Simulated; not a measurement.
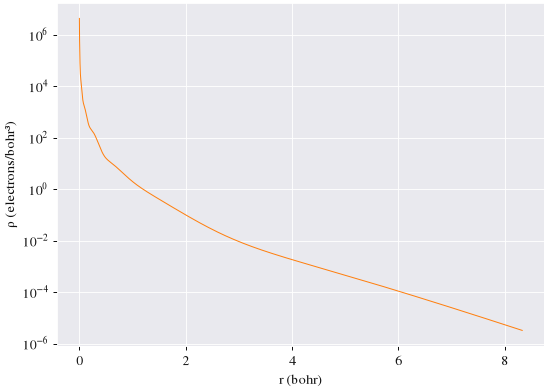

System: the californium ion Cf⁺, configuration [Rn] 5f10 7s1 (open shells shared over both j by 2j + 1). Theory: Dirac Kohn-Sham, BLYP, spin-unpolarised, spherical densities, point nucleus (computed with the in-house radial solver).

The plot shows the electron density ρ(r) on a logarithmic scale.

What does the plot show?

The density falls from 4.4×10⁶ electrons/bohr³ at the inner end (r = 0.00051 bohr) to 0.001 at r = 4.43 bohr, a common measure of the size of an atom or ion. The highest occupied orbital, 7s (⟨r⟩ = 3.57 bohr, −9.43 eV), is also the most diffuse and sets the fall-off far out: over the last part drawn ln ρ falls by 1.5 per bohr, against 2√(−2ε) = 1.7 for the pure exponential. The steps in the slope mark the shells; the radial density has its minima at 0.017, 0.067 and 0.19 bohr.

The run behind this took 0.18 s of wall time on one thread (processor not recorded).
